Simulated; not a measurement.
## Run report: TaNi₃, single-point calculation

TaNi₃ (4 atoms in the cell), computed with DFT PBE, scalar-relativistic, plane waves, PAW, spin-polarised.

The structure derives from a Materials Project entry. Figures and captions count atoms from 1; the log counts them from 0 in places.

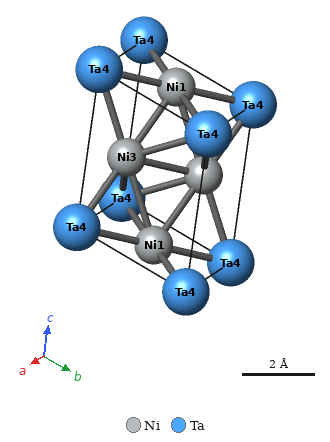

The input geometry (ball-and-stick view of the reduced cell, seen slightly off an axis; atoms are numbered from 1 in the order of the input). Near neighbours in the crystal (not all of them lie inside the picture): Ni has 8 Ni at 2.55 to 2.58 Å and 4 Ta at 2.55 to 2.58 Å; Ta has 12 Ni at 2.55 to 2.58 Å.

Input file:
```yaml
crystal:
  lattice:
    - [0.0, 2.5511490254, 3.7045455959]
    - [2.5463905767, 0.0, 3.7045455959]
    - [2.5463905767, 2.5511490254, 0.0]
  atoms:
    - { symbol: Ni, position: [0.5, 0.5, 0.5], spin: 0.8 }
    - { symbol: Ni, position: [0.25, 0.25, 0.25], spin: 0.8 }
    - { symbol: Ni, position: [0.75, 0.75, 0.75], spin: 0.8 }
    - { symbol: Ta, position: [0.0, 0.0, 0.0] }
basis:
  ecutwfc: 420
  ecutrho_ratio: 4
kpoints:
  mp_grid: { grid: [10, 10, 10] }
hamiltonian:
  xc: pbe
scf:
  occupations: { method: gaussian, width: 0.05 }
output:
  forces: true
  stress: true
  eigenvalues: true
  populations: true
magnetization:
  spin_polarized: true
```

Run as:
```bash
dft run input.yaml --threads 4 --pin off --max-ram 9216MiB --backend cpu --events-out ev --progress --plain --runs-dir out
```

Log:
```
Engine: dft, aarch64-unknown-linux-gnu
Pseudopotentials: kind: paw
Pseudopotential: Ni, paw, valence charge 18, recommended cutoff 420 eV (normal), Ni.paw
Pseudopotential: Ta, paw, valence charge 13, recommended cutoff 420 eV (normal), Ta.paw
Functional definition: PBE
  parameter kappa = 0.804
  parameter beta = 0.06672455060314922
  exchange = pbe_x(kappa = kappa, mu = beta*pi^2/3)
  correlation = pbe_c(beta = beta)
Crystal: 4 atoms, lattice volume = 48.131 Å³
Basis set: ecut = 420 eV, 953 PW (Γ), exchange–correlation on 64×64×50 points (8 copies of the dense FFT grid, shifted against one another)
Bands: 42, of which v1, the nominal top of the filled ones, is band 34 counted from 1 (33 counted from 0)
Symmetry: 8 space group operations
Space group: Fmmm (ITA 69), of the structure as read, at distance tolerance 3.6e-5 Å
Magnetic group: BNS 69.521 (UNI 619), of the structure as read, at distance tolerance 3.6e-5 Å
k-points: 171 of 1000
Non-local potential: Ni, projectors of the file, l = 0: 3, l = 1: 2, l = 2: 3, l = 3: 1
Non-local potential: Ta, projectors of the file, l = 0: 3, l = 1: 2, l = 2: 2, l = 3: 1
PAW form: soft (Blöchl's): semilocal exchange-correlation on the pseudo side does not see the compensation charge
PAW one-centre angular grid: Ni, 590 points (default); XC on 64 Gauss nodes
PAW one-centre angular grid: Ta, 590 points (default); XC on 64 Gauss nodes
Initial density: superposition of atomic densities (chi_scale 0.1, normalization cell)
Starting moments: Σ|m| = 2.4 μB on 3 of 4 sites
Initial wavefunctions: pseudopotential atomic-orbital guess
Functional: x = pbe(κ = 0.804, μ = 0.2195149727645171), c = pbe(β = 0.06672455060314922)
iter 1 solved again at ethr=2.97e-3 eV; its pass at ethr=3.10e-3 eV (dr2=1.99e0 eV) is discarded
SCF iter   1: F=—  HF=-27450.252796 eV  |F-HF|=—  |Δ(HF+E_count)|=         —  Δρ=1.19e-1 (↑1.19e-1 ↓5.50e-2)  dr2=2.00e0  dr2_m=3.05e0  M=0.145 μB ∫|m|=0.338 μB  β_m=0.30  ethr=2.97e-3  ⟨swp⟩=1.1  Hψ=63070  notcnv=0
Mixer restart at iter 1: flushing history
preconditioner: auto → Kerker (q_TF=auto, 2.883 Å⁻¹)  [metal: Δε(μ)=0.001 eV  Ē_g=11.425 eV  σ=0.050 eV  W_gap=0.01  n_scr=14 (ndim 8)  ℏωp=34.3 eV  f_vac=0.000  D(μ)=2.44/eV (n_scr^D=22)]
spin=Collinear: Kerker preconditioning applied to the charge; magnetization (m = ρ↑ − ρ↓) channel mixes plain (no charge-response kernel on spin).
SCF iter   2: F=—  HF=-27449.714810 eV  |F-HF|=—  |Δ(HF+E_count)|=   5.38e-1  Δρ=8.05e-2 (↑5.15e-2 ↓8.05e-2)  dr2=1.28e0  dr2_m=1.75e0  M=0.069 μB ∫|m|=0.221 μB  β_m=0.48  ethr=2.97e-3  ⟨swp⟩=2.0  Hψ=22103  notcnv=0
SCF iter   3: F=—  HF=-27451.608405 eV  |F-HF|=—  |Δ(HF+E_count)|=    1.89e0  Δρ=5.06e-2 (↑2.75e-2 ↓5.06e-2)  dr2=8.77e-1  dr2_m=5.89e-1  M=0.031 μB ∫|m|=0.143 μB  β_m=0.74  ethr=1.91e-3  ⟨swp⟩=2.7  Hψ=22769  notcnv=0  defer=910
SCF iter   4: F=—  HF=-27452.997709 eV  |F-HF|=—  |Δ(HF+E_count)|=    1.39e0  Δρ=2.61e-2 (↑2.38e-2 ↓2.61e-2)  dr2=1.03e0  dr2_m=6.49e-4  M=-0.003 μB ∫|m|=0.028 μB  β_m=0.72  ethr=1.31e-3  ⟨swp⟩=2.9  Hψ=23732  notcnv=0  defer=910
SCF iter   5: F=—  HF=-27452.858532 eV  |F-HF|=—  |Δ(HF+E_count)|=   1.39e-1  Δρ=1.00e-2 (↑1.00e-2 ↓8.50e-3)  dr2=9.48e-2  dr2_m=1.10e-3  M=-0.000 μB ∫|m|=0.016 μB  β_m=0.59  ethr=1.31e-3  ⟨swp⟩=2.3  Hψ=21764  notcnv=0  defer=881
SCF iter   6: F=—  HF=-27452.849541 eV  |F-HF|=—  |Δ(HF+E_count)|=   8.99e-3  Δρ=5.64e-3 (↑5.64e-3 ↓4.09e-3)  dr2=2.15e-2  dr2_m=3.93e-4  M=-0.001 μB ∫|m|=0.011 μB  β_m=0.80  ethr=1.41e-4  ⟨swp⟩=2.4  Hψ=21505  notcnv=0  defer=876
SCF iter   7: F=—  HF=-27452.857075 eV  |F-HF|=—  |Δ(HF+E_count)|=   7.53e-3  Δρ=1.72e-3 (↑4.52e-4 ↓1.72e-3)  dr2=9.75e-4  dr2_m=2.83e-4  M=-0.001 μB ∫|m|=0.001 μB  β_m=0.79  ethr=3.22e-5  ⟨swp⟩=2.0  Hψ=21326  notcnv=0  defer=876
SCF iter   8: F=—  HF=-27452.857642 eV  |F-HF|=—  |Δ(HF+E_count)|=   5.67e-4  Δρ=3.67e-4 (↑3.67e-4 ↓2.57e-4)  dr2=1.56e-4  dr2_m=3.35e-6  M=-0.000 μB ∫|m|=0.001 μB  β_m=0.90  ethr=1.46e-6  ⟨swp⟩=2.2  Hψ=21951  notcnv=0  defer=876
SCF iter   9: F=—  HF=-27452.857637 eV  |F-HF|=—  |Δ(HF+E_count)|=   4.63e-6  Δρ=7.69e-5 (↑7.09e-5 ↓7.69e-5)  dr2=7.92e-6  dr2_m=3.34e-8  M=-0.000 μB ∫|m|=0.000 μB  β_m=0.92  ethr=2.33e-7  ⟨swp⟩=2.2  Hψ=19284  notcnv=0  defer=876
SCF iter  10: F=—  HF=-27452.857637 eV  |F-HF|=—  |Δ(HF+E_count)|=   6.82e-7  Δρ=3.28e-5 (↑3.28e-5 ↓3.27e-5)  dr2=1.50e-6  dr2_m=1.01e-9  M=-0.000 μB ∫|m|=0.000 μB  β_m=0.96  ethr=1.18e-8  ⟨swp⟩=2.0  Hψ=19412  notcnv=0  defer=876
SCF iter  11: F=—  HF=-27452.857637 eV  |F-HF|=—  |Δ(HF+E_count)|=   1.10e-7  Δρ=2.31e-5 (↑2.31e-5 ↓2.31e-5)  dr2=7.28e-7  dr2_m=2.49e-10  M=-0.000 μB ∫|m|=0.000 μB  β_m=0.80  ethr=2.23e-9  ⟨swp⟩=1.0  Hψ=14382  notcnv=0  defer=876
SCF iter  12: F=—  HF=-27452.857637 eV  |F-HF|=—  |Δ(HF+E_count)|=   1.18e-7  Δρ=2.10e-6 (↑1.53e-6 ↓2.10e-6)  dr2=6.51e-9  dr2_m=6.62e-11  M=-0.000 μB ∫|m|=0.000 μB  β_m=0.84  ethr=1.09e-9  ⟨swp⟩=2.0  Hψ=18304  notcnv=0  defer=876
SCF iter  13: F=-27452.857637 eV  HF=-27452.857637 eV  |F-HF|=9.48e-9  |Δ(HF+E_count)|=  5.82e-11  Δρ=2.83e-6 (↑2.83e-6 ↓2.62e-6)  dr2=1.02e-8  dr2_m=5.58e-12  M=-0.000 μB ∫|m|=0.000 μB  ethr=9.72e-12  ⟨swp⟩=7.9  Hψ=54345  notcnv=0
SCF 1 converged in 13 iterations: F = -27452.857637 eV  dr2 = 1.02e-8
  greatest PAW one-centre occupation: 1.000 electrons in one spin orbital (limit 2), on the Ni atom at site 0 (counted from 0), in its partial waves of l = 1
```

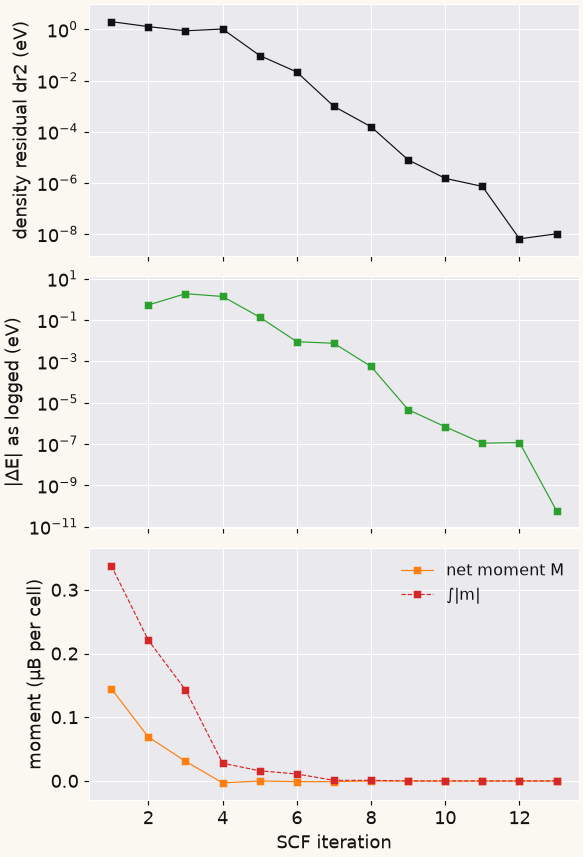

Convergence of the self-consistent field: density residual dr2, size of the energy change and magnetic moment against the SCF iteration. The residual falls almost steadily, with no more than small rises. The net moment goes from 0.1 to 0.0 μB per cell, and ∫|m| falls to zero.

```
WARN: the starting moments were not kept: the SCF closed with an absolute magnetisation of 4.0e-6 μB, where they sum to 2.4 μB in size (3 sites). That is at most 0.1 of that sum. Measured as dr2_m measures the in/out step, that magnetisation stands 5.7e-12 eV from none, at or under the dr2_threshold of 1.0e-7 eV: it is no larger than a step whose dr2_m would equal this threshold. The system may hold no moment; this SCF shows only that its start led to no more than that. To try another start: raise the starting moments (crystal.atoms[].spin, magnetization.per_species, magnetization.initial_magnetization, or on a non-collinear deck that types none of these the spinor_matrix: blocks that start its atoms; where the total moment is fixed, keep their sum and leave initial_magnetization as it is; typed ones take the place of any that the run laid by itself, positive ones on a crystal's lanthanoids without a Hubbard term where scf.initial_density.shell_occupations: [] is typed) or, if the notice of its spin-set hold's release reads "site moments contracting" or "site moments show no strong build", lengthen the hold (scf.mixing.spin_hold: { on: { confirm: 4 } }). Each may lead to a state that holds a moment. A second SCF, from the converged charge density, with the starting moments and any scf.initial_density.shell_occupations laid on it anew, would have followed, and was not run: the deck does not ask for one (magnetization.retry_lost_moments is false, the default). To let it run, set magnetization.retry_lost_moments: true and run the deck again, where that key's refused combinations let it; where memory then withholds it, that run's warning says so.
SCF converged after 13 iterations
Magnetization: -0.0000 μB (33.5000 up, 33.5000 down)
Absolute magnetization: 0.0000 μB (∫|ρ↑−ρ↓|, with the PAW one-centre terms)
Spin contamination: 0.0000 ħ² per cell (⟨S²⟩ above its minimum at these occupations)
Per-site moments (μB) at R_I (Å): [(-7.029935103542887e-10, 1.0503861128887502), (7.876912357305274e-7, 1.05038611288875), (7.87691235636643e-7, 1.05038611288875), (-7.949691922367825e-7, 1.0503861128887502)]
Free energy (F): -27452.857637 eV
Harris-Foulkes:  -27452.857637 eV  (|F-HF|=9.48e-9)
Internal energy: -27452.856392 eV  (E = F + TS)
E sigma→0 (E₀):  -27452.857014 eV
Entropy (-TS):   -0.001244 eV (-0.311 meV/atom)
Fermi energy:    19.813497 eV
--- Per-component energies (eV) ---
  E_band       = -877.898019
  E_kinetic    = 1218.922386
  E_local      = -11328.272179  (includes V_loc(G=0)·N_el)
  E_nonlocal   = 1917.272022
  E_hartree    = 4768.449311
  E_xc         = -475.849063
  E_vxc        = -536.111952  (∫ρ·V_xc dr)
  E_paw        = -13284.373073  (= ΣΔE_a)
  E_vpaw       = -1686.619857  (= ΣTr[D̂ρ^β])
  E_aug_tail   = 0.001757  (compensation charges beyond the density's cutoff)
  E_ewald      = -10269.007553
  E_smearing   = -0.001244  (= −TS)
  E_closure    = -0.000000  (closes the sum)
  Σ components = -27452.857637   (vs F -27452.857637, Δ=0.00e0)
--- Forces (eV/Å), atoms counted from 1 ---
  atom   1  Ni     0.00000000    -0.00000000    -0.00000000
  atom   2  Ni    -0.00000000    -0.00000000     0.00000000
  atom   3  Ni     0.00000000     0.00000000     0.00000000
  atom   4  Ta     0.00000000     0.00000000     0.00000000
  max |Σ_I F_I| component: 1.14e-28 eV/Å
--- Stress (GPa, compression-positive) ---
        6.880906      -0.000000       0.000000
       -0.000000       6.376383       0.000000
        0.000000       0.000000       7.428390
  P = ⅓ Tr σ = 6.8952 GPa (68.952 kbar)
--- Band table (eV; the first three rows and the last of 342) ---
  k-point 0 ↑: bands = ["-83.5643", "-83.5448", "-83.5402", "-48.2699", "-44.0587", "-44.0537", "-44.0099", "-43.9828", "-43.9619", "-43.9617", "-43.8794", "-43.8777", "-43.7431", "-14.7923", "-14.7908", "-14.7903", "10.5107", "14.7793", "15.3494", "15.5788", "16.3127", "16.9473", "16.9603", "17.0814", "17.0887", "17.5261", "17.8171", "17.8316", "18.2963", "18.5485", "18.8720", "19.4867", "20.9339", "20.9623", "21.1361", "21.1377", "21.8851", "23.6125", "27.5749", "27.5835", "28.3642", "29.8896"]
  k-point 1 ↑: bands = ["-83.5637", "-83.5450", "-83.5406", "-48.2699", "-44.0593", "-44.0543", "-44.0087", "-43.9821", "-43.9601", "-43.9596", "-43.8815", "-43.8798", "-43.7435", "-14.8007", "-14.7917", "-14.7906", "10.6918", "14.8719", "15.4147", "15.6479", "16.3324", "16.6935", "16.7731", "17.2066", "17.2901", "17.5486", "17.7927", "17.8660", "18.3519", "18.5480", "18.8411", "19.4136", "20.2121", "20.8187", "21.0348", "21.1990", "22.6774", "23.1642", "26.9244", "28.0743", "28.2330", "29.0044"]
  k-point 2 ↑: bands = ["-83.5620", "-83.5454", "-83.5417", "-48.2702", "-44.0611", "-44.0556", "-44.0052", "-43.9807", "-43.9549", "-43.9533", "-43.8877", "-43.8858", "-43.7442", "-14.8244", "-14.7921", "-14.7913", "11.2175", "15.1272", "15.5678", "15.8505", "16.3569", "16.4120", "16.6208", "17.2231", "17.4291", "17.5693", "17.8105", "17.9528", "18.4086", "18.5375", "18.7318", "19.1560", "19.2437", "20.4752", "21.1989", "21.2836", "22.3576", "23.3022", "25.6634", "27.4920", "28.7982", "29.4923"]
  k-point 170 ↓: bands = ["-83.5565", "-83.5525", "-83.5402", "-48.2724", "-44.0651", "-44.0605", "-43.9964", "-43.9817", "-43.9534", "-43.9532", "-43.8814", "-43.8795", "-43.7535", "-14.8116", "-14.7910", "-14.7895", "12.9837", "13.8568", "14.3344", "15.3034", "15.6098", "15.6124", "16.3785", "16.6830", "17.7741", "18.3265", "18.3351", "18.3408", "18.8636", "18.8673", "18.9520", "19.0230", "19.4858", "21.5065", "22.3613", "22.4433", "22.4504", "22.8157", "22.8212", "23.4311", "30.4895", "31.1099"]
--- Löwdin populations: 4 sites ---
  site symbol       q [e]    m [muB]
     0     Ni     17.7731     0.0000
     1     Ni     17.7131     0.0000
     2     Ni     17.7131     0.0000
     3     Ta     13.0403    -0.0000
  spilling = 0.011347 (of n_electrons = 67.000000)
```

File populations.tsv:
```
# site	symbol	l	j	q_up	q_dn
# orbitals = lowdin
# n_electrons = 67.000000
# spilling = 0.011347
0	Ni	0_3S	-	0.995633	0.995633
0	Ni	0_4S	-	0.452132	0.452132
0	Ni	1_3P	-	2.997156	2.997156
0	Ni	2_3D	-	4.441640	4.441640
1	Ni	0_3S	-	0.995876	0.995876
1	Ni	0_4S	-	0.429451	0.429451
1	Ni	1_3P	-	2.997835	2.997835
1	Ni	2_3D	-	4.433409	4.433408
2	Ni	0_3S	-	0.995876	0.995876
2	Ni	0_4S	-	0.429451	0.429451
2	Ni	1_3P	-	2.997835	2.997835
2	Ni	2_3D	-	4.433409	4.433408
3	Ta	0_5S	-	0.982957	0.982957
3	Ta	0_6S	-	0.504444	0.504444
3	Ta	1_5P	-	2.995035	2.995035
3	Ta	2_5D	-	2.037719	2.037720
```

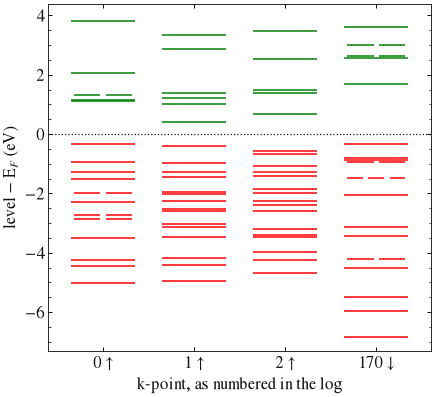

Kohn–Sham levels near the Fermi level (dotted) at the few k-points that the log prints; levels within 0.02 eV of each other stand side by side. The system is metallic on the full mesh.

Summary:

| quantity | value |
| --- | --- |
| outcome | converged |
| space group (tolerance 0.01 Å) | Fmmm (69) |
| electrons treated | 67 |
| free energy | −27452.8576 eV |
| Fermi energy | 19.813 eV |
| gap on the k-point mesh | none (metallic) |
| net moment of the cell | 0.00 μB |
| integrated absolute moment | 0.00 μB |
| pressure | 6.90 GPa |
| largest force (length of the vector) | under 0.001 eV/Å |
| hardware | 4 threads of Arm Neoverse V2, 24 GiB of memory available, shared host |
| wall time | 15 s (CPU time 56 s) |
| peak memory | 0.8 GiB |

The program warns: some starting moments were not kept. Spin–orbit coupling is left out, which matters for Ta. The cell is under a pressure of 6.9 GPa at this level, so it is not at its equilibrium volume.
